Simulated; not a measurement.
# Run report: RbH₂N, geometry relaxation (part 1 of 3)

- system: RbH₂N (P1, 8 atoms in the cell)
- method: DFT PBE+D3(BJ), scalar-relativistic, plane waves, PAW, no spin polarisation

The structure derives from a Materials Project entry. It belongs to a series of runs on one base structure; here: one molecular ion turned at random, relaxed.

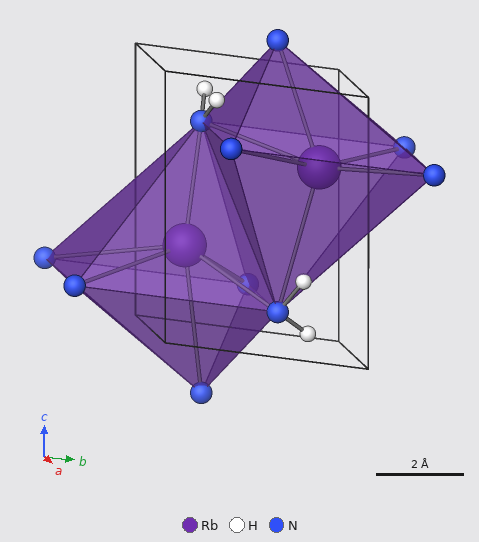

*The input geometry (polyhedral view of the cell of the calculation, set on other vectors, seen slightly off an axis; polyhedra are completed across the faces of the cell). An atom can appear more than once, as a periodic image.*

Summary

| quantity | value |
| --- | --- |
| outcome | converged |
| space group (tolerance 0.01 Å) | P1 (1) |
| electrons treated | 32 |
| free energy | −7369.6142 eV |
| Fermi energy | 4.462 eV |
| gap on the k-point mesh | 2.10 eV |
| pressure | 0.02 GPa |
| final volume | 120.10 Å³ |
| largest force (length of the vector) at the end | 0.013 eV/Å |
| final cell | a = 4.845 Å, b = 3.925 Å, c = 6.394 Å, α = 90.12°, β = 98.97°, γ = 90.08° |
| hardware | 2 threads of AMD EPYC (Zen 5), 16 GiB of memory available, shared host |
| wall time | 31 s (CPU time 62 s) |
| peak memory | 0.47 GiB |

The input
```yaml
crystal:
  lattice:
    - [4.8444098517, 0.0, -0.0039304491]
    - [0.0, 3.9379391842, 0.0]
    - [-1.0001304218, 0.0, 6.3125461345]
  atoms:
    - { symbol: Rb, position: [0.2056395613, 0.25, 0.3025353536] }
    - { symbol: Rb, position: [0.7943604387, 0.75, 0.6974646464] }
    - { symbol: H, position: [0.2980546689, 0.1484982913, 0.72143033] }
    - { symbol: H, position: [0.666244326, 0.9515872987, 0.1303750729] }
    - { symbol: H, position: [0.666244326, 0.5484127013, 0.1303750729] }
    - { symbol: H, position: [0.2477363579, 0.3440069684, 0.9293927439] }
    - { symbol: "N", position: [0.4088445455, 0.2574947404, 0.8556333076] }
    - { symbol: "N", position: [0.7128757758, 0.75, 0.2327934726] }
basis:
  ecutwfc: 420
kpoints:
  mp_grid: { grid: [4, 6, 4] }
hamiltonian:
  xc: pbe
  dispersion: d3bj
scf:
  occupations: { method: gaussian, width: 0.1 }
output:
  forces: true
  stress: true
  eigenvalues: true
relax:
  adjacent_minimum: "off"
  f_tol: 0.052
  max_steps: 70
  cell: { stress_tol: 0.4 }
```

Run as:
```bash
dft run input.yaml --threads 2 --pin off --max-ram 5120MiB --backend cpu --events-out ev --progress --plain --runs-dir out
```

Output
```
Engine: dft, x86_64-unknown-linux-gnu
Pseudopotentials: kind: paw
Pseudopotential: Rb, paw, valence charge 9, recommended cutoff 420 eV (normal), Rb.paw
Pseudopotential: H, paw, valence charge 1, recommended cutoff 420 eV (normal), H.paw
Pseudopotential: N, paw, valence charge 5, recommended cutoff 420 eV (normal), N.paw
Functional definition: PBE
  parameter kappa = 0.804
  parameter beta = 0.06672455060314922
  exchange = pbe_x(kappa = kappa, mu = beta*pi^2/3)
  correlation = pbe_c(beta = beta)
Crystal: 8 atoms, lattice volume = 120.409 Å³
Basis set: ecut = 420 eV, 2367 PW (Γ), exchange–correlation on 72×54×90 points (8 copies of the dense FFT grid, shifted against one another)
Bands: 24, of which v1, the nominal top of the filled ones, is band 16 counted from 1 (15 counted from 0)
Symmetry: 1 space group operations
Space group: P1 (ITA 1), of the structure as read, at distance tolerance 4.9e-5 Å
k-points: 52 of 96 (time reversal used)
Non-local potential: Rb, projectors of the file, l = 0: 3, l = 1: 2, l = 2: 2
Non-local potential: H, projectors of the file, l = 0: 2, l = 1: 1
Non-local potential: N, projectors of the file, l = 0: 2, l = 1: 2, l = 2: 1
PAW form: soft (Blöchl's): semilocal exchange-correlation on the pseudo side does not see the compensation charge
PAW one-centre angular grid: Rb, 110 points (default); XC on 64 Gauss nodes
PAW one-centre angular grid: H, 110 points (default); XC on 64 Gauss nodes
PAW one-centre angular grid: N, 110 points (default); XC on 64 Gauss nodes
Initial density: superposition of atomic densities (neutral atoms: chi_scale 0, normalization atom), corrected by the library's trained network
Initial wavefunctions: pseudopotential atomic-orbital guess
Functional: x = pbe(κ = 0.804, μ = 0.2195149727645171), c = pbe(β = 0.06672455060314922)
SCF iter   1: F=—  HF=-7368.879246 eV  |F-HF|=—  |Δ(HF+E_count)|=         —  Δρ=3.06e-3  dr2=9.07e-3  ethr=1.77e-3  ⟨swp⟩=7.1  Hψ=7401  notcnv=0  defer=1
preconditioner: auto → Resta (q_TF=auto, 2.188 Å⁻¹)  ε∞=2.7  [insulator: Δε(μ)=1.484 eV  Ē_g=13.559 eV  σ=0.100 eV  W_gap=1.00  n_scr=20 (ndim 8)  ℏωp=17.9 eV  f_vac=0.041  D(μ)=0.00/eV (n_scr^D=0)  ε∞_Penn≈2.7]
SCF iter   2: F=—  HF=-7368.879840 eV  |F-HF|=—  |Δ(HF+E_count)|=   5.93e-4  Δρ=1.72e-3  dr2=2.29e-3  ethr=2.83e-5  ⟨swp⟩=2.0  Hψ=2339  notcnv=0  defer=2
SCF iter   3: F=—  HF=-7368.880397 eV  |F-HF|=—  |Δ(HF+E_count)|=   5.57e-4  Δρ=7.48e-4  dr2=5.82e-4  ethr=7.14e-6  ⟨swp⟩=2.0  Hψ=1385  notcnv=0  defer=2
SCF iter   4: F=—  HF=-7368.880819 eV  |F-HF|=—  |Δ(HF+E_count)|=   4.22e-4  Δρ=1.52e-4  dr2=4.02e-5  ethr=1.82e-6  ⟨swp⟩=2.1  Hψ=1823  notcnv=0  defer=2
SCF iter   5: F=—  HF=-7368.880806 eV  |F-HF|=—  |Δ(HF+E_count)|=   1.24e-5  Δρ=8.40e-5  dr2=1.13e-5  ethr=1.26e-7  ⟨swp⟩=2.1  Hψ=1823  notcnv=0  defer=2
SCF iter   6: F=—  HF=-7368.880814 eV  |F-HF|=—  |Δ(HF+E_count)|=   7.33e-6  Δρ=5.15e-5  dr2=3.90e-6  ethr=3.53e-8  ⟨swp⟩=2.0  Hψ=1843  notcnv=0  defer=2
SCF iter   7: F=—  HF=-7368.880814 eV  |F-HF|=—  |Δ(HF+E_count)|=   2.93e-7  Δρ=8.86e-6  dr2=1.42e-7  ethr=1.22e-8  ⟨swp⟩=2.0  Hψ=1835  notcnv=0  defer=2
SCF iter   8: F=-7368.880814 eV  HF=-7368.880814 eV  |F-HF|=6.84e-9  |Δ(HF+E_count)|=   1.80e-7  Δρ=1.85e-6  dr2=6.60e-9  ethr=3.13e-10  ⟨swp⟩=10.1  Hψ=6694  notcnv=0
SCF 1 converged in 8 iterations: F = -7368.880814 eV  dr2 = 6.60e-9
  greatest PAW one-centre occupation: 0.973 electrons in one spin orbital (limit 2), on the Rb atom at site 0 (counted from 0), in its partial waves of l = 0
relax step   1: F+E_penalty+E_count = -7368.88081418 eV  Δ(F+E_penalty+E_count) = +0.000e0 eV  max|allowed force component| = 5.975e-1 eV/Å  Δτ_max = 0.0000 Å  P = +0.054 GPa  Ω = 120.409 Å³  (8 SCF iters, dr2 threshold 1.00e-7 eV, accepted)
Crystal: 8 atoms, lattice volume = 121.285 Å³
Basis set: ecut = 420 eV, 2383 PW (Γ), exchange–correlation on 72×54×90 points (8 copies of the dense FFT grid, shifted against one another)
Initial density: handed on by an earlier stage of this run
Initial wavefunctions: those handed on with the density
iter 1 solved again at ethr=7.29e-4 eV; its pass at ethr=3.10e-3 eV (dr2=2.33e-1 eV) is discarded
SCF iter   1: F=—  HF=-7369.181058 eV  |F-HF|=—  |Δ(HF+E_count)|=         —  Δρ=2.19e-2  dr2=2.35e-1  ethr=7.29e-4  ⟨swp⟩=1.0  Hψ=8873  notcnv=0
preconditioner: auto → Resta (q_TF=auto, 2.185 Å⁻¹)  ε∞=2.7  [insulator: Δε(μ)=1.583 eV  Ē_g=13.598 eV  σ=0.100 eV  W_gap=1.00  n_scr=20 (ndim 8)  ℏωp=17.8 eV  f_vac=0.051  D(μ)=0.00/eV (n_scr^D=0)  ε∞_Penn≈2.7]
SCF iter   2: F=—  HF=-7369.158831 eV  |F-HF|=—  |Δ(HF+E_count)|=   2.22e-2  Δρ=1.10e-2  dr2=5.63e-2  ethr=7.29e-4  ⟨swp⟩=2.1  Hψ=1904  notcnv=0  defer=2
SCF iter   3: F=—  HF=-7369.161167 eV  |F-HF|=—  |Δ(HF+E_count)|=   2.34e-3  Δρ=4.02e-3  dr2=1.84e-2  ethr=1.76e-4  ⟨swp⟩=2.0  Hψ=2107  notcnv=0  defer=9
SCF iter   4: F=—  HF=-7369.157837 eV  |F-HF|=—  |Δ(HF+E_count)|=   3.33e-3  Δρ=6.71e-4  dr2=6.01e-4  ethr=5.76e-5  ⟨swp⟩=2.0  Hψ=2160  notcnv=0  defer=9
SCF iter   5: F=—  HF=-7369.158097 eV  |F-HF|=—  |Δ(HF+E_count)|=   2.61e-4  Δρ=2.50e-4  dr2=8.87e-5  ethr=1.88e-6  ⟨swp⟩=2.1  Hψ=1516  notcnv=0  defer=10
SCF iter   6: F=—  HF=-7369.158119 eV  |F-HF|=—  |Δ(HF+E_count)|=   2.14e-5  Δρ=1.67e-4  dr2=3.67e-5  ethr=2.77e-7  ⟨swp⟩=2.0  Hψ=1789  notcnv=0  defer=10
SCF iter   7: F=—  HF=-7369.158118 eV  |F-HF|=—  |Δ(HF+E_count)|=   5.17e-7  Δρ=3.49e-5  dr2=1.82e-6  ethr=1.15e-7  ⟨swp⟩=2.0  Hψ=1773  notcnv=0  defer=10
SCF iter   8: F=-7369.158120 eV  HF=-7369.158120 eV  |F-HF|=1.27e-7  |Δ(HF+E_count)|=   1.80e-6  Δρ=7.01e-6  dr2=8.59e-8  ethr=2.50e-9  ⟨swp⟩=10.4  Hψ=6853  notcnv=0
SCF 2 converged in 8 iterations: F = -7369.158120 eV  dr2 = 8.59e-8
  greatest PAW one-centre occupation: 0.973 electrons in one spin orbital (limit 2), on the Rb atom at site 1 (counted from 0), in its partial waves of l = 0
relax step   2: F+E_penalty+E_count = -7369.15812024 eV  Δ(F+E_penalty+E_count) = -2.773e-1 eV  max|allowed force component| = 1.043e0 eV/Å  Δτ_max = 0.1950 Å  P = -0.655 GPa  Ω = 121.285 Å³  energy of the carried Pulay correction = -1.370e-3 eV  (8 SCF iters, dr2 threshold 8.00e-7 eV, accepted)
Crystal: 8 atoms, lattice volume = 122.476 Å³
Basis set: ecut = 420 eV, 2403 PW (Γ), exchange–correlation on 72×54×90 points (8 copies of the dense FFT grid, shifted against one another)
iter 1 solved again at ethr=4.77e-4 eV; its pass at ethr=3.10e-3 eV (dr2=1.53e-1 eV) is discarded
SCF iter   1: F=—  HF=-7369.293526 eV  |F-HF|=—  |Δ(HF+E_count)|=         —  Δρ=1.96e-2  dr2=1.53e-1  ethr=4.77e-4  ⟨swp⟩=1.0  Hψ=8595  notcnv=0
preconditioner: auto → Resta (q_TF=auto, 2.181 Å⁻¹)  ε∞=2.7  [insulator: Δε(μ)=1.850 eV  Ē_g=13.642 eV  σ=0.100 eV  W_gap=1.00  n_scr=22 (ndim 8)  ℏωp=17.8 eV  f_vac=0.054  D(μ)=0.00/eV (n_scr^D=0)  ε∞_Penn≈2.7]
SCF iter   2: F=—  HF=-7369.291510 eV  |F-HF|=—  |Δ(HF+E_count)|=   2.02e-3  Δρ=9.72e-3  dr2=3.96e-2  ethr=4.77e-4  ⟨swp⟩=1.0  Hψ=1248  notcnv=0
SCF iter   3: F=—  HF=-7369.295457 eV  |F-HF|=—  |Δ(HF+E_count)|=   3.95e-3  Δρ=2.24e-3  dr2=6.06e-3  ethr=1.24e-4  ⟨swp⟩=2.2  Hψ=1577  notcnv=0
SCF iter   4: F=—  HF=-7369.294470 eV  |F-HF|=—  |Δ(HF+E_count)|=   9.87e-4  Δρ=4.86e-4  dr2=3.78e-4  ethr=1.89e-5  ⟨swp⟩=2.0  Hψ=1971  notcnv=0
SCF iter   5: F=—  HF=-7369.294642 eV  |F-HF|=—  |Δ(HF+E_count)|=   1.72e-4  Δρ=1.68e-4  dr2=3.84e-5  ethr=1.18e-6  ⟨swp⟩=2.0  Hψ=1566  notcnv=0
SCF iter   6: F=—  HF=-7369.294669 eV  |F-HF|=—  |Δ(HF+E_count)|=   2.74e-5  Δρ=6.11e-5  dr2=4.84e-6  ethr=1.20e-7  ⟨swp⟩=2.0  Hψ=1968  notcnv=0
SCF iter   7: F=—  HF=-7369.294670 eV  |F-HF|=—  |Δ(HF+E_count)|=   4.95e-7  Δρ=2.91e-5  dr2=1.02e-6  ethr=2.50e-9  ⟨swp⟩=9.0  Hψ=6677  notcnv=0
SCF iter   8: F=-7369.294670 eV  HF=-7369.294670 eV  |F-HF|=3.62e-8  |Δ(HF+E_count)|=   1.92e-7  Δρ=7.89e-6  dr2=8.32e-8  ethr=2.50e-9  ⟨swp⟩=5.9  Hψ=4810  notcnv=0
SCF 3 converged in 8 iterations: F = -7369.294670 eV  dr2 = 8.32e-8
relax step   3: F+E_penalty+E_count = -7369.29467016 eV  Δ(F+E_penalty+E_count) = -1.365e-1 eV  max|allowed force component| = 1.330e0 eV/Å  Δτ_max = 0.1942 Å  P = -0.642 GPa  Ω = 122.476 Å³  energy of the carried Pulay correction = -3.215e-3 eV  (8 SCF iters, dr2 threshold 8.00e-7 eV, accepted)
Crystal: 8 atoms, lattice volume = 122.076 Å³
Basis set: ecut = 420 eV, 2385 PW (Γ), exchange–correlation on 72×54×90 points (8 copies of the dense FFT grid, shifted against one another)
iter 1 solved again at ethr=5.27e-4 eV; its pass at ethr=3.10e-3 eV (dr2=1.69e-1 eV) is discarded
SCF iter   1: F=—  HF=-7369.451246 eV  |F-HF|=—  |Δ(HF+E_count)|=         —  Δρ=1.71e-2  dr2=1.69e-1  ethr=5.27e-4  ⟨swp⟩=1.0  Hψ=8669  notcnv=0
preconditioner: auto → Resta (q_TF=auto, 2.183 Å⁻¹)  ε∞=2.7  [insulator: Δε(μ)=1.950 eV  Ē_g=13.747 eV  σ=0.100 eV  W_gap=1.00  n_scr=22 (ndim 8)  ℏωp=17.8 eV  f_vac=0.052  D(μ)=0.00/eV (n_scr^D=0)  ε∞_Penn≈2.7]
SCF iter   2: F=—  HF=-7369.436519 eV  |F-HF|=—  |Δ(HF+E_count)|=   1.47e-2  Δρ=8.37e-3  dr2=3.49e-2  ethr=5.27e-4  ⟨swp⟩=2.0  Hψ=2039  notcnv=0
SCF iter   3: F=—  HF=-7369.437317 eV  |F-HF|=—  |Δ(HF+E_count)|=   7.98e-4  Δρ=3.34e-3  dr2=8.84e-3  ethr=1.09e-4  ⟨swp⟩=2.0  Hψ=2317  notcnv=0
SCF iter   4: F=—  HF=-7369.437082 eV  |F-HF|=—  |Δ(HF+E_count)|=   2.35e-4  Δρ=4.65e-4  dr2=2.74e-4  ethr=2.76e-5  ⟨swp⟩=2.0  Hψ=1638  notcnv=0
SCF iter   5: F=—  HF=-7369.437253 eV  |F-HF|=—  |Δ(HF+E_count)|=   1.72e-4  Δρ=2.39e-4  dr2=7.26e-5  ethr=8.56e-7  ⟨swp⟩=2.0  Hψ=1756  notcnv=0
SCF iter   6: F=—  HF=-7369.437258 eV  |F-HF|=—  |Δ(HF+E_count)|=   4.58e-6  Δρ=9.80e-5  dr2=1.20e-5  ethr=2.27e-7  ⟨swp⟩=2.0  Hψ=1741  notcnv=0
SCF iter   7: F=-7369.437262 eV  HF=-7369.437261 eV  |F-HF|=5.66e-7  |Δ(HF+E_count)|=   3.42e-6  Δρ=1.93e-5  dr2=5.97e-7  ethr=2.50e-9  ⟨swp⟩=9.2  Hψ=7773  notcnv=0
SCF 4 converged in 7 iterations: F = -7369.437262 eV  dr2 = 5.97e-7
relax step   4: F+E_penalty+E_count = -7369.43726189 eV  Δ(F+E_penalty+E_count) = -1.426e-1 eV  max|allowed force component| = 4.091e-1 eV/Å  Δτ_max = 0.2000 Å  P = +0.252 GPa  Ω = 122.076 Å³  energy of the carried Pulay correction = -2.597e-3 eV  (7 SCF iters, dr2 threshold 8.00e-7 eV, accepted)
Crystal: 8 atoms, lattice volume = 122.174 Å³
Basis set: ecut = 420 eV, 2395 PW (Γ), exchange–correlation on 72×54×90 points (8 copies of the dense FFT grid, shifted against one another)
iter 1 solved again at ethr=3.42e-4 eV; its pass at ethr=3.10e-3 eV (dr2=1.10e-1 eV) is discarded
SCF iter   1: F=—  HF=-7369.501694 eV  |F-HF|=—  |Δ(HF+E_count)|=         —  Δρ=1.59e-2  dr2=1.10e-1  ethr=3.42e-4  ⟨swp⟩=1.0  Hψ=8642  notcnv=0
preconditioner: auto → Resta (q_TF=auto, 2.182 Å⁻¹)  ε∞=2.7  [insulator: Δε(μ)=2.053 eV  Ē_g=13.728 eV  σ=0.100 eV  W_gap=1.00  n_scr=22 (ndim 8)  ℏωp=17.8 eV  f_vac=0.051  D(μ)=0.00/eV (n_scr^D=0)  ε∞_Penn≈2.7]
SCF iter   2: F=—  HF=-7369.500740 eV  |F-HF|=—  |Δ(HF+E_count)|=   9.54e-4  Δρ=8.28e-3  dr2=3.12e-2  ethr=3.42e-4  ⟨swp⟩=1.0  Hψ=1248  notcnv=0
SCF iter   3: F=—  HF=-7369.503744 eV  |F-HF|=—  |Δ(HF+E_count)|=   3.00e-3  Δρ=2.32e-3  dr2=6.97e-3  ethr=9.76e-5  ⟨swp⟩=2.0  Hψ=1927  notcnv=0
SCF iter   4: F=—  HF=-7369.502272 eV  |F-HF|=—  |Δ(HF+E_count)|=   1.47e-3  Δρ=4.45e-4  dr2=2.24e-4  ethr=2.18e-5  ⟨swp⟩=2.0  Hψ=1956  notcnv=0
SCF iter   5: F=—  HF=-7369.502440 eV  |F-HF|=—  |Δ(HF+E_count)|=   1.68e-4  Δρ=1.20e-4  dr2=1.90e-5  ethr=7.01e-7  ⟨swp⟩=2.1  Hψ=1584  notcnv=0
SCF iter   6: F=—  HF=-7369.502453 eV  |F-HF|=—  |Δ(HF+E_count)|=   1.38e-5  Δρ=7.69e-5  dr2=7.35e-6  ethr=5.93e-8  ⟨swp⟩=2.1  Hψ=1974  notcnv=0
SCF iter   7: F=-7369.502453 eV  HF=-7369.502453 eV  |F-HF|=1.19e-7  |Δ(HF+E_count)|=   3.19e-7  Δρ=2.49e-5  dr2=6.73e-7  ethr=2.50e-9  ⟨swp⟩=6.0  Hψ=7274  notcnv=0
SCF 5 converged in 7 iterations: F = -7369.502453 eV  dr2 = 6.73e-7
relax step   5: F+E_penalty+E_count = -7369.50245329 eV  Δ(F+E_penalty+E_count) = -6.519e-2 eV  max|allowed force component| = 2.066e-1 eV/Å  Δτ_max = 0.2000 Å  P = +0.191 GPa  Ω = 122.174 Å³  energy of the carried Pulay correction = -2.749e-3 eV  (7 SCF iters, dr2 threshold 8.00e-7 eV, accepted)
Crystal: 8 atoms, lattice volume = 122.001 Å³
iter 1 solved again at ethr=2.39e-4 eV; its pass at ethr=3.10e-3 eV (dr2=7.66e-2 eV) is discarded
```
